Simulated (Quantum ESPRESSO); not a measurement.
# MgO (Periclase): functionals and potentials for phonons, part 2 of 4

Aim: how far do the phonons of MgO (Periclase) hang on the functional and the potentials?

Quantum ESPRESSO 7.5; DFT LDA, scalar-relativistic, plane waves, PseudoDojo norm-conserving pseudopotentials.

So far. Step 2 (A first look): A gap of 4.7 eV opens on this mesh, so the crystal is taken as an insulator; the start stands at -6.5 GPa. Step 4 (Ground state): The cell stands at -0.065 GPa, close enough for phonons.

The database entry behind the starting cell differs from later determinations by our own check (about 0.1 % long), so it need not match the best structure at ambient conditions.

### Step 5. Zone-centre response

At q = 0 one unit cell holds all displacements; symmetry groups them into irreducible representations that are solved one by one. The response to a field gives ε∞ and the Born charges, which polar modes need.

The input, ph.in:

```
phonons
&inputph
   prefix = 'x'
   outdir = './tmp'
   fildyn = 'g.dyn'
   tr2_ph = 1.0d-18
   epsil = .true.
/
0.000000000000 0.000000000000 0.000000000000
```

The run is started by

```sh
$ OMP_NUM_THREADS=1 mpirun -n 4 ph.x -nk 4 -in ph.in > ph.out
```

The log of the run:

```text
[banners, grids, parts of the stress and lines that vanish by symmetry left out]
[banner, memory and clock lines left out]
Program PHONON v.7.5

     ./tmp/x.save/

     IMPORTANT: XC functional enforced from input :
     Exchange-correlation= PW
                           (   1   4   0   0   0   0   0)
     Any further DFT definition will be discarded
     Please, verify this is what you really want

     G-vector sticks info

     Reading collected, re-writing distributed wavefunctions in ./tmp/

     Number and degeneracy of irreps per q-point
       N         xq(1)         xq(2)         xq(3)   N irreps
       1   0.000000000   0.000000000   0.000000000       2
        3   3

     Calculation of q =    0.0000000   0.0000000   0.0000000

     phonons

     bravais-lattice index     =            0
     lattice parameter (alat)  =       5.5592  a.u.
     unit-cell volume          =     121.4836 (a.u.)^3
     number of atoms/cell      =            2
     number of atomic types    =            2
     kinetic-energy cut-off    =      84.0000  Ry
     charge density cut-off    =     336.0000  Ry
     convergence threshold     =      1.0E-18
     beta                      =       0.7000
     number of iterations used =            4
     Exchange-correlation= PW
                           (   1   4   0   0   0   0   0)

     celldm(1)=    5.55918  celldm(2)=    0.00000  celldm(3)=    0.00000
     celldm(4)=    0.00000  celldm(5)=    0.00000  celldm(6)=    0.00000

     crystal axes: (cart. coord. in units of alat)
               a(1) = (  0.0000  0.7071  0.7071 )
               a(2) = (  0.7071  0.0000  0.7071 )
               a(3) = (  0.7071  0.7071  0.0000 )

     reciprocal axes: (cart. coord. in units 2 pi/alat)
               b(1) = ( -0.7071  0.7071  0.7071 )
               b(2) = (  0.7071 -0.7071  0.7071 )
               b(3) = (  0.7071  0.7071 -0.7071 )

     Atoms inside the unit cell:

     Cartesian axes

     site n.  atom      mass           positions (alat units)
        1  Mg     24.3050   tau(    1) = (    0.00000    0.00000    0.00000  )
        2  O      15.9990   tau(    2) = (    0.70711    0.70711    0.70711  )

     Computing dynamical matrix for
                    q = (   0.0000000   0.0000000   0.0000000 )

     49 Sym.Ops. (with q -> -q+G )

     G cutoff =  263.0275  (  12627 G-vectors)     FFT grid: ( 36, 36, 36)
     number of k points=    29
                       cart. coord. in units 2pi/alat
        k(    1) = (   0.0000000   0.0000000   0.0000000), wk =   0.0039062
        k(    2) = (   0.0883883   0.0883883  -0.0883883), wk =   0.0312500
        k(    3) = (   0.1767767   0.1767767  -0.1767767), wk =   0.0312500
        [... further k-points left out ...]

     PseudoPot. # 1 for Mg read from file:
     ./pseudo/Mg.upf
     Pseudo is Norm-conserving, Zval = 10.0
     Using radial grid of 1510 points,  4 beta functions with:
                l(1) =   0
                l(2) =   0
                l(3) =   1
                l(4) =   1

     PseudoPot. # 2 for O  read from file:
     ./pseudo/O.upf
     Pseudo is Norm-conserving + core correction, Zval =  6.0
     Using radial grid of  926 points,  5 beta functions with:
                l(1) =   0
                l(2) =   0
                l(3) =   1
                l(4) =   1
                l(5) =   2

     Mode symmetry, O_h (m-3m)  point group:

     Electric field:
     Dielectric constant
     Born effective charges as d Force / d E

     Atomic displacements:
     There are    2 irreducible representations

     Representation     1      3 modes -  To be done

     Representation     2      3 modes -  To be done

     Alpha used in Ewald sum =   2.8000

     Electric Fields Calculation

      iter #   1   av.it.:   6.0
      thresh= 1.000E-02 alpha_mix =  0.700 |ddv_scf|^2 =  1.727E-08

      iter #   2   av.it.:  11.2
      thresh= 1.314E-05 alpha_mix =  0.700 |ddv_scf|^2 =  1.869E-10

      iter #   3   av.it.:  11.4
      thresh= 1.367E-06 alpha_mix =  0.700 |ddv_scf|^2 =  1.303E-11

      iter #   4   av.it.:  11.5
      thresh= 3.610E-07 alpha_mix =  0.700 |ddv_scf|^2 =  1.757E-13

      iter #   5   av.it.:  11.4
      thresh= 4.192E-08 alpha_mix =  0.700 |ddv_scf|^2 =  6.449E-16

      iter #   6   av.it.:  11.5
      thresh= 2.539E-09 alpha_mix =  0.700 |ddv_scf|^2 =  2.340E-18

      iter #   7   av.it.:  11.9
      thresh= 1.530E-10 alpha_mix =  0.700 |ddv_scf|^2 =  4.535E-20

     End of electric fields calculation

          Dielectric constant in cartesian axis

          (       3.171220382      -0.000000000      -0.000000000 )
          (      -0.000000000       3.171220382      -0.000000000 )
          (      -0.000000000      -0.000000000       3.171220382 )

          Effective charges (d Force / dE) in cartesian axis without acoustic sum rule applied (asr)

           atom    1  Mg    Mean Z*:        1.97200
      Ex  (        1.97200       -0.00000       -0.00000 )
      Ey  (       -0.00000        1.97200       -0.00000 )
      Ez  (       -0.00000       -0.00000        1.97200 )
           atom    2  O     Mean Z*:       -1.97159
      Ex  (       -1.97159       -0.00000       -0.00000 )
      Ey  (       -0.00000       -1.97159       -0.00000 )
      Ez  (       -0.00000       -0.00000       -1.97159 )

          Effective charges Sum: Mean:        0.00041
              0.00041       -0.00000       -0.00000
             -0.00000        0.00041       -0.00000
             -0.00000       -0.00000        0.00041

          Effective charges (d Force / dE) in cartesian axis with asr applied:
           atom    1  Mg    Mean Z*:        1.97179
      E*x (        1.97179        0.00000        0.00000 )
      E*y (        0.00000        1.97179       -0.00000 )
      E*z (        0.00000       -0.00000        1.97179 )
           atom    2  O     Mean Z*:       -1.97179
      E*x (       -1.97179       -0.00000       -0.00000 )
      E*y (       -0.00000       -1.97179        0.00000 )
      E*z (       -0.00000        0.00000       -1.97179 )

     Representation #   1 modes #   1   2   3

     Self-consistent Calculation

      iter #   1   av.it.:   6.8
      thresh= 1.000E-02 alpha_mix =  0.700 |ddv_scf|^2 =  1.123E-06

      iter #   2   av.it.:  11.4
      thresh= 1.060E-04 alpha_mix =  0.700 |ddv_scf|^2 =  5.878E-09

      iter #   3   av.it.:  11.6
      thresh= 7.667E-06 alpha_mix =  0.700 |ddv_scf|^2 =  1.341E-10

      iter #   4   av.it.:  11.4
      thresh= 1.158E-06 alpha_mix =  0.700 |ddv_scf|^2 =  1.064E-12

      iter #   5   av.it.:  11.7
      thresh= 1.032E-07 alpha_mix =  0.700 |ddv_scf|^2 =  8.551E-16

      iter #   6   av.it.:  12.0
      thresh= 2.924E-09 alpha_mix =  0.700 |ddv_scf|^2 =  2.087E-17

      iter #   7   av.it.:  12.1
      thresh= 4.569E-10 alpha_mix =  0.700 |ddv_scf|^2 =  9.097E-20

     End of self-consistent calculation

     Convergence has been achieved

     Representation #   2 modes #   4   5   6

     Self-consistent Calculation

      iter #   1   av.it.:   8.0
      thresh= 1.000E-02 alpha_mix =  0.700 |ddv_scf|^2 =  4.370E-06

      iter #   2   av.it.:  11.9
      thresh= 2.090E-04 alpha_mix =  0.700 |ddv_scf|^2 =  1.826E-08

      iter #   3   av.it.:  12.5
      thresh= 1.351E-05 alpha_mix =  0.700 |ddv_scf|^2 =  8.719E-11

      iter #   4   av.it.:  12.2
      thresh= 9.338E-07 alpha_mix =  0.700 |ddv_scf|^2 =  5.192E-12

      iter #   5   av.it.:  12.1
      thresh= 2.279E-07 alpha_mix =  0.700 |ddv_scf|^2 =  2.984E-14

      iter #   6   av.it.:  12.0
      thresh= 1.727E-08 alpha_mix =  0.700 |ddv_scf|^2 =  4.349E-17

      iter #   7   av.it.:  11.8
      thresh= 6.594E-10 alpha_mix =  0.700 |ddv_scf|^2 =  3.111E-18

      iter #   8   av.it.:  12.4
      thresh= 1.764E-10 alpha_mix =  0.700 |ddv_scf|^2 =  5.515E-21

     End of self-consistent calculation

     Convergence has been achieved

     Number of q in the star =    1
     List of q in the star:
          1   0.000000000   0.000000000   0.000000000

          Dielectric constant in cartesian axis

          (       3.171220382      -0.000000000      -0.000000000 )
          (      -0.000000000       3.171220382      -0.000000000 )
          (      -0.000000000      -0.000000000       3.171220382 )

          Effective charges (d Force / dE) in cartesian axis without acoustic sum rule applied (asr)

           atom    1  Mg    Mean Z*:        1.97200
      Ex  (        1.97200       -0.00000       -0.00000 )
      Ey  (       -0.00000        1.97200       -0.00000 )
      Ez  (       -0.00000       -0.00000        1.97200 )
           atom    2  O     Mean Z*:       -1.97159
      Ex  (       -1.97159       -0.00000       -0.00000 )
      Ey  (       -0.00000       -1.97159       -0.00000 )
      Ez  (       -0.00000       -0.00000       -1.97159 )

          Effective charges Sum: Mean:        0.00041
              0.00041       -0.00000       -0.00000
             -0.00000        0.00041       -0.00000
             -0.00000       -0.00000        0.00041

          Effective charges (d Force / dE) in cartesian axis with asr applied:
           atom    1  Mg    Mean Z*:        1.97179
      E*x (        1.97179        0.00000        0.00000 )
      E*y (        0.00000        1.97179       -0.00000 )
      E*z (        0.00000       -0.00000        1.97179 )
           atom    2  O     Mean Z*:       -1.97179
      E*x (       -1.97179       -0.00000       -0.00000 )
      E*y (       -0.00000       -1.97179        0.00000 )
      E*z (       -0.00000        0.00000       -1.97179 )

     Diagonalizing the dynamical matrix

     q = (    0.000000000   0.000000000   0.000000000 )

 **************************************************************************
     freq (    1) =       0.099901 [THz] =       3.332325 [cm-1]
     freq (    2) =       0.099901 [THz] =       3.332325 [cm-1]
     freq (    3) =       0.099901 [THz] =       3.332325 [cm-1]
     freq (    4) =      12.266394 [THz] =     409.162860 [cm-1]
     freq (    5) =      12.266394 [THz] =     409.162860 [cm-1]
     freq (    6) =      12.266394 [THz] =     409.162860 [cm-1]
 **************************************************************************

     Mode symmetry, O_h (m-3m)  point group:

     freq (   1-   3) =          3.3  [cm-1]   --> T_1u G_15  G_4- I
     freq (   4-   6) =        409.2  [cm-1]   --> T_1u G_15  G_4- I
```

The job ended after 57 s (4 MPI ranks of Arm Neoverse V1, shared host).

Numbers from this step:

* miss of the charge sum rule: 4.10e-4 e
* largest acoustic frequency at the zone centre before the sum rule: 3.33 cm⁻¹
* highest optical zone-centre mode (no LO-TO term): 409.2 cm⁻¹
* lowest optical zone-centre mode: 409.2 cm⁻¹
* mean high-frequency dielectric constant: 3.171
* largest Born charge in size (third of the trace): 1.972 e

Born charge (rows field, columns displacement), before the sum rule (e), principal values of the symmetric part by kind of site:

| atom | atoms with these values | low | middle | high | mean |
| --- | --- | --- | --- | --- | --- |
| Mg1 | 1 | 1.97 | 1.97 | 1.97 | 1.97 |
| O2 | 1 | -1.97 | -1.97 | -1.97 | -1.97 |

In full for O2:

```
-1.97  0.00  0.00
 0.00 -1.97  0.00
 0.00  0.00 -1.97
```

High-frequency dielectric tensor:

```
3.17 0.00 0.00
0.00 3.17 0.00
0.00 0.00 3.17
```

The acoustic modes at Γ come out as far as 3.3 cm⁻¹ from zero, where they should vanish, a small numerical error; the Born charges miss their sum rule by 4.1e-4 e, which is good.

### Step 6. Modes with the sum rule

A rigid shift of the crystal must cost nothing, but grids and finite bases break this; the acoustic sum rule is imposed before the matrix is diagonalised again. With Born charges the intensities follow, and the static dielectric tensor.

The input, dynmat.in:

```
&input
   fildyn = 'g.dyn'
   asr = 'simple'
   fileig = 'dynmat.eig'
   lperm = .true.
/
```

The run is started by

```sh
$ dynmat.x -in dynmat.in > dynmat.out
```

The log of the run:

```text
[banner, memory and clock lines left out]
Program DYNMAT v.7.5

     Reading Dynamical Matrix from file g.dyn
     ...Force constants read
     ...epsilon and Z* read
     A direction for q was not specified:TO-LO splitting will be absent

     Polarizability (A^3 units)
     multiply by 0.580134 for Clausius-Mossotti correction
         3.110391   -0.000000   -0.000000
        -0.000000    3.110391   -0.000000
        -0.000000   -0.000000    3.110391

     IR activities are in (D/A)^2/amu units

# mode   [cm-1]    [THz]      IR
    1     -0.00   -0.0000    0.0000
    2     -0.00   -0.0000    0.0000
    3     -0.00   -0.0000    0.0000
    4    409.16   12.2662    9.2972
    5    409.16   12.2662    9.2972
    6    409.16   12.2662    9.2972

Electronic dielectric permittivity tensor (relative, adimensional)
         3.171220   -0.000000   -0.000000
        -0.000000    3.171220   -0.000000
        -0.000000   -0.000000    3.171220

 ... with zone-center polar mode contributions
         9.750852    0.000000    0.000000
         0.000000    9.750852    0.000000
         0.000000    0.000000    9.750852
```

Run time: 0.46 s. Hardware: 1 thread.

Read from the output:

| Quantity | Value |
| --- | --- |
| mean static dielectric constant | 9.751 |

Unit eigenvectors of the mass-weighted matrix after the sum rule; no LO-TO term. Modes at Γ, with each element's share of the kinetic energy:

```
mode  frequency (cm⁻¹)  symmetry  Mg %  O %
   1               0.0  acoustic    60   40
   2               0.0  acoustic    60   40
   3               0.0  acoustic    60   40
   4             409.2       T1u    40   60
   5             409.2       T1u    40   60
   6             409.2       T1u    40   60
```

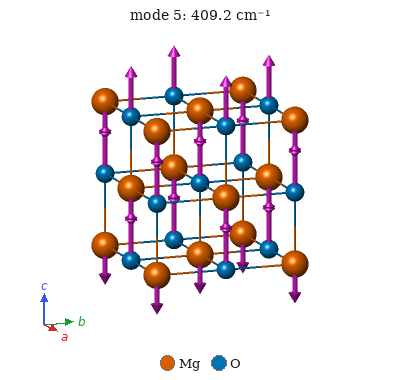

Displacement patterns of mode 5 at Γ; arrows are exaggerated. Some periodic images of atoms are drawn too.

Degenerate modes summed, no LO-TO term. Lines of the infrared spectrum (strongest = 100):

```csv
position (cm⁻¹),lines merged,label,"IR intensity, relative"
409,3,T1u,100
```

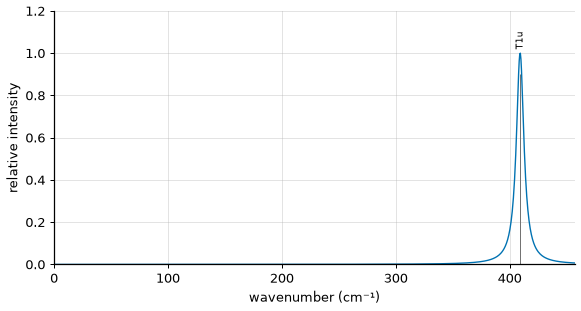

The infrared spectrum, broadened with Lorentzians of width 8 cm⁻¹; bars mark the lines.

Static dielectric tensor (ions relaxed, fixed cell):

```
9.75 0.00 0.00
0.00 9.75 0.00
0.00 0.00 9.75
```

The rule moves no optical mode by more than 0.1 cm⁻¹.

### Step 7. Modes along a direction of q (1 0 0)

A longitudinal polar mode sets up a macroscopic field that stiffens it; the term hangs on the direction from which q goes to zero.

The input, dynmat.in:

```
&input
   fildyn = 'g.dyn'
   asr = 'simple'
   fileig = 'dynmat.eig'
   q(1) = 1.0
   q(2) = 0.0
   q(3) = 0.0
/
```

The run is started by

```sh
$ dynmat.x -in dynmat.in > dynmat.out
```

The log of the run:

```text
[banner, memory and clock lines left out]
Program DYNMAT v.7.5

     Reading Dynamical Matrix from file g.dyn
     ...Force constants read
     ...epsilon and Z* read

     Polarizability (A^3 units)
     multiply by 0.580134 for Clausius-Mossotti correction
         3.110391   -0.000000   -0.000000
        -0.000000    3.110391   -0.000000
        -0.000000   -0.000000    3.110391

     IR activities are in (D/A)^2/amu units

# mode   [cm-1]    [THz]      IR
    1     -0.00   -0.0000    0.0000
    2     -0.00   -0.0000    0.0000
    3      0.00    0.0000    0.0000
    4    409.16   12.2662    9.2972
    5    409.16   12.2662    9.2972
    6    717.46   21.5090    9.2972
```

It took 0.46 s on 1 thread.

Read from the output:

| Property | Result |
| --- | --- |
| highest mode moved by the LO-TO term | 717.5 cm⁻¹ |

Zone-centre frequencies as printed; negative means imaginary. Modes:

```
mode  frequency (cm⁻¹)
   1                 0
   2                 0
   3                 0
   4             409.2
   5             409.2
   6             717.5
```

The field moves one mode, from 409 to 718 cm⁻¹; the others stay.

### Step 8. Relaxing the cell and atoms, PBE, PseudoDojo NC

Each level has its own equilibrium cell, and frequencies belong to that cell.

The potential files change with the level, under the same file names as before.

This step: DFT PBE, scalar-relativistic, plane waves, PseudoDojo norm-conserving pseudopotentials (Quantum ESPRESSO 7.5).

The input, relax.in:

```
&control
   calculation = 'vc-relax'
   prefix = 'x'
   outdir = './tmp'
   pseudo_dir = './pseudo'
   tprnfor = .true.
   tstress = .true.
   forc_conv_thr = 2.0d-05
   etot_conv_thr = 1.0d-07
   nstep = 40
/
&system
   ibrav = 0
   nat = 2
   ntyp = 2
   ecutwfc = 101
   occupations = 'fixed'
   nbnd = 10
/
&electrons
   conv_thr = 1.0d-11
   mixing_beta = 0.7
   electron_maxstep = 100
/
&ions
/
&cell
   press_conv_thr = 0.2
/
ATOMIC_SPECIES
 Mg     24.3050  Mg.upf
 O      15.9990  O.upf
CELL_PARAMETERS angstrom
     0.000000000    2.080161141    2.080161141
     2.080161141    0.000000000    2.080161141
     2.080161141    2.080161141    0.000000000
ATOMIC_POSITIONS crystal
 Mg     0.000000000   0.000000000   0.000000000
 O      0.500000000   0.500000000   0.500000000
K_POINTS automatic
 8 8 8 0 0 0
```

The run is started by

```sh
$ OMP_NUM_THREADS=1 mpirun -n 4 pw.x -nk 4 -in relax.in > relax.out
```

The log of the run:

```text
[banners, grids, parts of the stress and lines that vanish by symmetry left out]
[banner, memory and clock lines left out]
Program PWSCF v.7.5

[...]
kinetic-energy cutoff     =     101.0000  Ry
     charge density cutoff     =     404.0000  Ry
     scf convergence threshold =      1.0E-11
[...]
energy convergence thresh.=      1.0E-07
     force convergence thresh. =      2.0E-05
     press convergence thresh. =      2.0E-01
     Exchange-correlation= PBE
                           (   1   4   3   4   0   0   0)
[...]
48 Sym. Ops., with inversion, found
[...]
number of k points=    29
[...]
End of self-consistent calculation
[...]
highest occupied, lowest unoccupied level (ev):     8.5184   13.6578
!    total energy              =    -152.09965169 Ry
[...]
convergence has been achieved in  10 iterations
[...]
kinetic-energy cutoff     =     101.0000  Ry
     charge density cutoff     =     404.0000  Ry
     scf convergence threshold =      1.0E-13
[...]
press convergence thresh. =      2.0E-01
     Exchange-correlation= PBE
                           (   1   4   3   4   0   0   0)
[...]
48 Sym. Ops., with inversion, found
[...]
number of k points=    29
[...]
End of self-consistent calculation
[...]
highest occupied, lowest unoccupied level (ev):     7.7038   12.1932
!    total energy              =    -152.10265742 Ry
[...]
convergence has been achieved in  13 iterations
[...]
atom    1 type  1   force =     0.00000000    0.00000000    0.00000000
     atom    2 type  2   force =     0.00000000    0.00000000    0.00000000
     Total force =     0.000000     Total SCF correction =     0.000000
[...]
total   stress  (Ry/bohr**3)                   (kbar)     P=        0.06
[...]
XML data file, charge density, pseudopotentials, collected wavefunctions
```

The job ended after 16 s (4 MPI ranks; 64 s of CPU time).

The steps of the relaxation:

| step | energy less that of the first step (eV) | largest force (eV/Å) | pressure (GPa) | volume (Å³) |
| --- | --- | --- | --- | --- |
| 1 | 0.0000 | 0.0000 | 11.27 | 18.00 |
| 2 | -0.0401 | 0.0000 | 1.38 | 19.06 |
| 3 | -0.0408 | 0.0000 | 0.13 | 19.21 |
| 4 | -0.0408 | 0.0000 | 0.00 | 19.23 |
| 5 | -0.0408 | 0.0000 | 0.00 | 19.23 |
| 6 | -0.0409 | 0.0000 | 0.01 | 19.23 |

```
conventional cell, symmetrised  before  after  change
                         a (Å)   4.160  4.253  +2.2 %
                         b (Å)   4.160  4.253  +2.2 %
                         c (Å)   4.160  4.253  +2.2 %
              volume (Å³/atom)    9.00   9.62  +6.8 %
```

Final coordinates:

```cif
data_structure
_symmetry_space_group_name_H-M 'P 1'
_symmetry_Int_Tables_number 1
_cell_length_a 3.0072
_cell_length_b 3.0072
_cell_length_c 3.0072
_cell_angle_alpha 60.000
_cell_angle_beta 60.000
_cell_angle_gamma 60.000
_cell_volume 19.23
loop_
_atom_site_label
_atom_site_type_symbol
_atom_site_fract_x
_atom_site_fract_y
_atom_site_fract_z
_atom_site_occupancy
Mg1 Mg 0.00000 0.00000 0.00000 1
O2 O 0.50000 0.50000 0.50000 1
```

Read from the output:

```yaml
volume_per_atom: 9.615 Å³
pressure: 0.006000 GPa
gap_on_the_k_mesh: 4.489 eV
```

The volume changes by +6.8 % from the cell with which this run began.

[end of part 2 of 4]

[Host names and launcher messages were left out of these logs when they were recorded.]

[Logs are printed without paths, hosts, clocks, repeated set-up lines and the standing remarks that a program may print on its own settings, such as how far it seeks lower states.]

[Hosts, paths, dates, database ids (printed as entryN), source tags and the programs' standing remarks are cut or masked in the printed files.]
